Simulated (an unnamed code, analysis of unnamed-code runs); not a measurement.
## CrPO4 (Cmcm): does an added hole stay on Cr?

Aim: the energy barrier that a trapped hole meets when it moves from one Cr atom to another one nearby in CrPO4 (Cmcm). The model is a cell of 96 host atoms.

Main program and level: unnamed code; plane-wave PAW DFT, PBEsol+U; relaxation of all atoms of a supercell at fixed charge in a uniform background; PAW set soft_1.

## Step 1: The structure

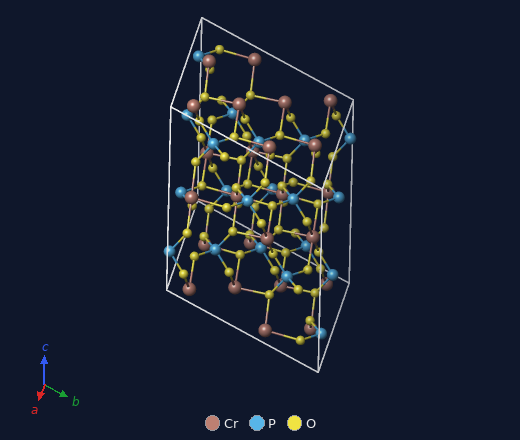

The starting structure, seen slightly off an axis (chromium pink, phosphorus blue, oxygen yellow). Some periodic images of atoms are drawn too.

The cell holds 96 atoms: 16 Cr, 16 P and 64 O. Its edges and angles: a = 11.205 Å, b = 11.205 Å, c = 11.205 Å, α = 124.9°, β = 91.8°, γ = 113.3°. It derives from CrPO4 (space group Cmcm). Nearest the centre at fractional (0.625, 0.375, 0.500): O69 at 1.32 Å, O86 at 1.32 Å, P27 at 2.16 Å, P24 at 2.16 Å, O59 at 2.31 Å, O56 at 2.31 Å, Cr15 at 2.34 Å, Cr14 at 2.34 Å.

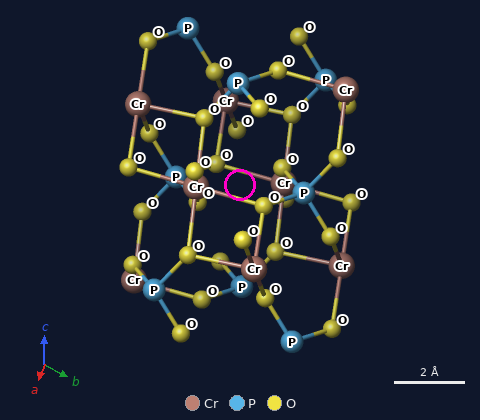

The atoms within 5 Å of the centre. A ring marks the centre wherever it is empty.

Hubbard terms: Cr d 5.0 eV. They were chosen, not fitted, to curb self-interaction in the shells named, the trial site's among them. The two sites are Cr14 and Cr15. The cell's shortest repeat is 10.4 Å. The host's moments were started antiferromagnetic in the unit cell, high spin; both sites carry the same spin direction.

## Step 2: The cell without the carrier

The neutral cell is relaxed first, from small random displacements, so that bond lengths and moments with the carrier can be set beside those of a relaxed cell without it.

File neutral.relax/input.yaml:

```yaml
crystal:
  lattice:
    - [-5.17847984, 7.79716018, 6.16009111]
    - [5.17847984, -7.79716015, 6.16009108]
    - [5.17847984, 7.79716015, -6.16009108]
  atoms:
    - { symbol: Cr, position: [0.0, 0.0, 0.0], spin: 3.0 }
    - { symbol: Cr, position: [0.0, 0.5, 0.5], spin: 3.0 }
    - { symbol: Cr, position: [0.25, 0.25, 0.5], spin: 3.0 }
[... 1 atom line left out ...]
    - { symbol: Cr, position: [0.5, 0.0, 0.5], spin: 3.0 }
[... 2 atom lines left out ...]
    - { symbol: Cr, position: [0.75, 0.75, 0.5], spin: 3.0 }
[... 4 atom lines left out ...]
    - { symbol: Cr, position: [0.5, 0.0, 0.0], spin: -3.0 }
    - { symbol: Cr, position: [0.5, 0.5, 0.5], spin: -3.0 }
    - { symbol: Cr, position: [0.75, 0.25, 0.5], spin: -3.0 }
    - { symbol: Cr, position: [0.75, 0.75, 0.0], spin: -3.0 }
[... 2 atom lines left out ...]
    - { symbol: P, position: [0.299601, 0.125, 0.674601] }
[... 1 atom line left out ...]
    - { symbol: P, position: [0.549601, 0.375, 0.174601] }
[... 1 atom line left out ...]
    - { symbol: P, position: [0.799601, 0.125, 0.174601] }
    - { symbol: P, position: [0.799601, 0.625, 0.674601] }
[... 2 atom lines left out ...]
    - { symbol: P, position: [0.450399, 0.125, 0.325399] }
    - { symbol: P, position: [0.450399, 0.625, 0.825399] }
    - { symbol: P, position: [0.700399, 0.375, 0.825399] }
[... 2 atom lines left out ...]
    - { symbol: P, position: [0.950399, 0.625, 0.325399] }
[... 2 atom lines left out ...]
    - { symbol: O, position: [0.389811, 0.001738, 0.141549] }
    - { symbol: O, position: [0.389811, 0.501738, 0.641549] }
    - { symbol: O, position: [0.639811, 0.251738, 0.641549] }
[... 7 atom lines left out ...]
    - { symbol: O, position: [0.610189, 0.498262, 0.358451] }
[... 1 atom line left out ...]
    - { symbol: O, position: [0.860189, 0.248262, 0.358451] }
    - { symbol: O, position: [0.860189, 0.748262, 0.858451] }
[... 2 atom lines left out ...]
    - { symbol: O, position: [0.360189, 0.001738, 0.611928] }
[... 1 atom line left out ...]
    - { symbol: O, position: [0.610189, 0.251738, 0.111928] }
    - { symbol: O, position: [0.610189, 0.751738, 0.611928] }
[... 1 atom line left out ...]
    - { symbol: O, position: [0.860189, 0.501738, 0.611928] }
[... 2 atom lines left out ...]
    - { symbol: O, position: [0.389811, 0.248262, 0.388072] }
[... 1 atom line left out ...]
    - { symbol: O, position: [0.639811, 0.498262, 0.888072] }
    - { symbol: O, position: [0.639811, 0.998262, 0.388072] }
[... 1 atom line left out ...]
    - { symbol: O, position: [0.889811, 0.748262, 0.388072] }
[... 2 atom lines left out ...]
    - { symbol: O, position: [0.355892, 0.479177, 0.376715] }
[... 1 atom line left out ...]
    - { symbol: O, position: [0.605892, 0.229177, 0.376715] }
    - { symbol: O, position: [0.605892, 0.729177, 0.876715] }
    - { symbol: O, position: [0.855892, 0.479177, 0.876715] }
[... 1 atom line left out ...]
    - { symbol: O, position: [0.102461, 0.479177, 0.623285] }
[... 1 atom line left out ...]
    - { symbol: O, position: [0.352461, 0.229177, 0.623285] }
[... 3 atom lines left out ...]
    - { symbol: O, position: [0.852461, 0.229177, 0.123285] }
    - { symbol: O, position: [0.852461, 0.729177, 0.623285] }
[... 2 atom lines left out ...]
    - { symbol: O, position: [0.394108, 0.270823, 0.123285] }
[... 1 atom line left out ...]
    - { symbol: O, position: [0.644108, 0.020823, 0.123285] }
    - { symbol: O, position: [0.644108, 0.520823, 0.623285] }
    - { symbol: O, position: [0.894108, 0.270823, 0.623285] }
[... 3 atom lines left out ...]
    - { symbol: O, position: [0.397539, 0.020823, 0.376715] }
    - { symbol: O, position: [0.397539, 0.520823, 0.876715] }
[... 3 atom lines left out ...]
    - { symbol: O, position: [0.897539, 0.520823, 0.376715] }
basis:
  ecutwfc: 420
  xc_grid: 2
hamiltonian:
  xc: pbesol
  hubbard:
    sites: [{ species: Cr, l: d, u_eff: 5.0 }]
    projectors: ortho-atomic
  pseudopotentials: { kind: paw, paw: { folder: soft_1 }, xc_functional: pbe }
kpoints:
  mp_grid: { grid: [1, 1, 1] }
magnetization:
  spin_polarized: true
  initial_magnetization: 0
  spin_locking: { lock_magnetization: hard }
scf:
  occupations: { method: fermi_dirac, width: 0.01 }
  max_iter: 120
  lower_state_search: "off"
output:
  forces: true
relax:
  f_tol: 0.02
  max_steps: 70
  random_displacement: { amplitude: 0.04, seed: 8270 }
checkpoint:
  write: "../neutral.relax.run"
  compress: false
  write_wavefunctions: true
  write_every: 100000
```

Started as:

```sh
$ dft run input.yaml --threads 8 --pin off --max-ram 18841MiB --backend cpu --events-out ev --progress --plain --runs-dir out
```

Numbers of over 12 decimals in the logs are rounded to 6 here.

The log of the run:

```text
[... repeated set-up lines and file paths are left out, and long positions are rounded to six places ...]
Engine: dft, aarch64-unknown-linux-gnu
Pseudopotentials: kind: paw
Pseudopotential: Cr, paw, valence charge 14, recommended cutoff 420 eV (normal), soft_1/Cr.paw
Pseudopotential: P, paw, valence charge 5, recommended cutoff 420 eV (normal), soft_1/P.paw
Pseudopotential: O, paw, valence charge 6, recommended cutoff 420 eV (normal), soft_1/O.paw
Functional definition: PBEsol
  exchange = pbesol_x
  correlation = pbesol_c
Crystal: 96 atoms, lattice volume = 994.915 Å³
Basis set: ecut = 420 eV, 19443 PW (Γ), exchange–correlation on 150×150×150 points (8 copies of the dense FFT grid, shifted against one another)
Bands: 440, of which v1, the nominal top of the filled ones, is band 344 counted from 1 (343 counted from 0)
Symmetry: 1 space group operations
k-points: 1
Non-local potential: Cr, projectors of the file, l = 0: 3, l = 1: 2, l = 2: 3, l = 3: 1
Non-local potential: P, projectors of the file, l = 0: 2, l = 1: 2, l = 2: 1
Non-local potential: O, projectors of the file, l = 0: 2, l = 1: 2, l = 2: 1
PAW form: soft (Blöchl's): semilocal exchange-correlation on the pseudo side does not see the compensation charge
PAW frozen core: Cr, regenerated for the run's functional, and the local potential with it (the file was generated under x = pbe(κ = 0.804, μ = 0.219515), c = pbe(β = 0.066725))
PAW frozen core: P, regenerated for the run's functional, and the local potential with it (the file was generated under x = pbe(κ = 0.804, μ = 0.219515), c = pbe(β = 0.066725))
[...]
[... 10 atoms left out ...]
  atom  56  O     -0.00068684    -0.00045486     0.00018498
  [... 2 atoms left out ...]
  atom  59  O     -0.00023909     0.00158792     0.00073281
  [... 9 atoms left out ...]
  atom  69  O      0.00014787     0.00083449     0.00164164
[...]
atom  86  O     -0.00018155    -0.00085531    -0.00091916
[...]
max |Σ_I F_I| component: 7.38e-6 eV/Å
--- Band table (eV) ---
  k-point 0 ↑: bands = ["-65.6284", "-65.6284", "-65.6284", "-65.6283", [... 432 left out ...] "16.8975", "16.8978", "16.9039", "16.9043"]
  k-point 0 ↓: bands = ["-65.6286", "-65.6286", "-65.6284", "-65.6283", [... 432 left out ...] "16.8975", "16.8978", "16.9039", "16.9042"]
Occupation matrices written to <dir>
--- Relaxed structure (5 steps of the walk, 5 accepted, 0 SCFs on fresh bases) ---
  F+E_penalty+E_count = -101320.53318042 eV   max|allowed force component| = 3.298e-3 eV/Å
  atoms:
    - { symbol: Cr, position: [-6.39359687532545e-5, -0.000292, -0.000463] }
    - { symbol: Cr, position: [-7.947966858315127e-5, 0.499711, 0.499549] }
[...]
- { symbol: Cr, position: [0.499934, 0.499727, 0.499540] }
    - { symbol: Cr, position: [0.749927, 0.249691, 0.499536] }
[...]
- { symbol: P, position: [0.799701, 0.624706, 0.674331] }
[...]
- { symbol: P, position: [0.450155, 0.124723, 0.324777] }
[...]
- { symbol: O, position: [0.639472, 0.251667, 0.641025] }
[...]
- { symbol: O, position: [0.610421, 0.497779, 0.358061] }
[...]
- { symbol: O, position: [0.860369, 0.501643, 0.611957] }
    [... 2 atoms left out ...]
    - { symbol: O, position: [0.389469, 0.247767, 0.387135] }
    [... 9 atoms left out ...]
    - { symbol: O, position: [0.605557, 0.228890, 0.375993] }
    [... 16 atoms left out ...]
    - { symbol: O, position: [0.644296, 0.520538, 0.623097] }
    [... 10 atoms left out ...]
[key lines of the parts left out:]
SCF converged after 3 iterations
Magnetization: 0.0000 μB (344.0000 up, 344.0000 down)
Free energy (F): -101320.533180 eV
Fermi energy:    8.381141 (↑ 8.381148, ↓ 8.381134) eV
```

Run time: 79 s. Hardware: 8 threads of Arm Neoverse V1, shared host; peak memory 2.8 GiB.

The largest displacement from an ideal site is 0.005 Å.

(Part 1 of 2 ends here.)

[Logs are printed without paths, hosts, clocks, repeated set-up lines and the standing remarks that a program may print on its own settings, such as how far it seeks lower states.]

[Hosts, paths, dates, database ids (printed as entryN), source tags and the programs' standing remarks are cut or masked in the printed files.]
